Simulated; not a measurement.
CH4Al2: single-point calculation

CH4Al2, computed with RKS PBE-QIDH/aug-pcseg-2.

Some settings of this run were made unusual or wrong on purpose. The geometry was changed on purpose from one at this level: PBE0-D4/def2-TZVP.

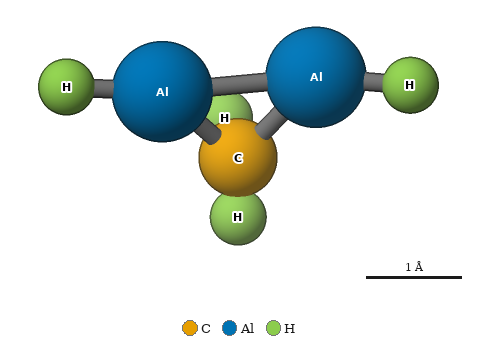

The input geometry (ball-and-stick view, seen at a tilt). Sticks mark near contacts. Bond lengths as drawn: Al–Al 1.63 Å, Al–C 1.29 to 1.32 Å, Al–H 1.01 Å and C–H 0.64 to 0.70 Å.

What the run reported:

| quantity | value |
| --- | --- |
| outcome | converged |
| total energy | −14233.7541 eV |
| mean-field energy | −14230.3156 eV |
| SCF solution under orbital rotations | stable within restricted orbitals |
| largest force (length of the vector) | 64.472 eV/Å |
| dipole moment | 2.00 D |
| hardware | 2 threads of Arm Neoverse V1, 23 GiB of memory available, shared host |
| wall time | 25 s (CPU time 49 s) |
| peak memory | 0.82 GiB |

What went wrong:

A setting was made wrong on purpose: squeeze. The program still converged; that alone doesn't make its numbers results for the intended system.

Input:
```yaml
crystal:
  periodic: [false, false, false]
  atoms:
    - {symbol: C, position_ang: [-0.397002, -0.071221, -0.289400]}
    - {symbol: Al, position_ang: [0.043728, 0.548785, 0.755345]}
    - {symbol: Al, position_ang: [0.811094, -0.574476, -0.147997]}
    - {symbol: H, position_ang: [-0.982477, -0.296415, -0.433037]}
    - {symbol: H, position_ang: [-0.197346, 0.461171, -0.693943]}
    - {symbol: H, position_ang: [-0.303877, 1.309692, 1.328535]}
    - {symbol: H, position_ang: [1.178471, -1.455259, -0.480418]}
basis:
  gaussian: {orbitals: aug-pcseg-2}
hamiltonian: {xc: {name: PBE-QIDH}}
output: {forces: true}
```

Launch command:
```bash
dft run in.yaml --threads 2 --pin off --events-out ev --progress --plain --max-ram 4352MiB
```

Log:
```
Functional definition: PBE-QIDH
  name "PBE-QIDH"
  cite "Brémond, Sancho-García, Pérez-Jiménez & Adamo, J. Chem. Phys. 141, 031101 (2014) doi:10.1063/1.4890314"
  cite "Perdew, Burke & Ernzerhof, Phys. Rev. Lett. 77, 3865 (1996) doi:10.1103/PhysRevLett.77.3865"
  parameter a = 3^(-1/3)
  parameter c = 1/3
  exchange = (1 - a)*pbe_x + a*exact_x
  correlation = (1 - c)*pbe_c + c*(mp2_os + mp2_ss)
1443 factors; integrals over basis functions are off by at most 9.1e-4 eV
mean field evaluation 1: about -14214.0593 eV, gradient 9.8e1 eV
mean field evaluation 2: about -14214.2365 eV, gradient 9.7e1 eV
mean field evaluation 4: about -14230.1713 eV, gradient 7.4e0 eV
mean field evaluation 8: about -14230.3152 eV, gradient 2.7e-1 eV
mean field evaluation 16: about -14230.3156 eV, gradient 2.7e-4 eV
mean field -14230.31560358 eV, -522.9544527770 hartree, gradient 3.9e-6 eV, S^2 0.000000; 0 other end points of the search recorded, 0 dependent functions left out; unrestricted orbitals would lower it
11 core orbitals not correlated: weight in the atoms' cores, before any rotation towards them, 0.997 or more for the frozen orbitals, at most 0.001 for the correlated occupied ones
reference -14230.31562000 eV, -522.9544533808 hartree; 7, 7 occupied and 220, 220 virtual orbitals, 1443 factors
second order -10.31544482 eV of doubles, -0.00000000 eV of singles
the calculation of the forces begins
Total energy: -14233.75410161 eV, -523.0808152491 hartree
Atom 0 at    -0.397002    -0.071221    -0.289400 Å, force    -3.342181   -18.407684     4.755005 eV/Å
Atom 1 at     0.043728     0.548785     0.755345 Å, force    14.332196    15.004222    30.108604 eV/Å
Atom 2 at     0.811094    -0.574476    -0.147997 Å, force    34.572411    -5.549890     1.284205 eV/Å
Atom 3 at    -0.982477    -0.296415    -0.433037 Å, force   -58.439362   -22.136446   -15.855471 eV/Å
Atom 4 at    -0.197346     0.461171    -0.693943 Å, force    12.085708    35.000063   -26.904021 eV/Å
Atom 5 at    -0.303877     1.309692     1.328535 Å, force    -9.975872    21.109652    16.176491 eV/Å
Atom 6 at     1.178471    -1.455259    -0.480418 Å, force    10.767100   -25.019916    -9.564813 eV/Å
Dipole moment:    -0.374787    -0.016870    -0.180856 e Å
```
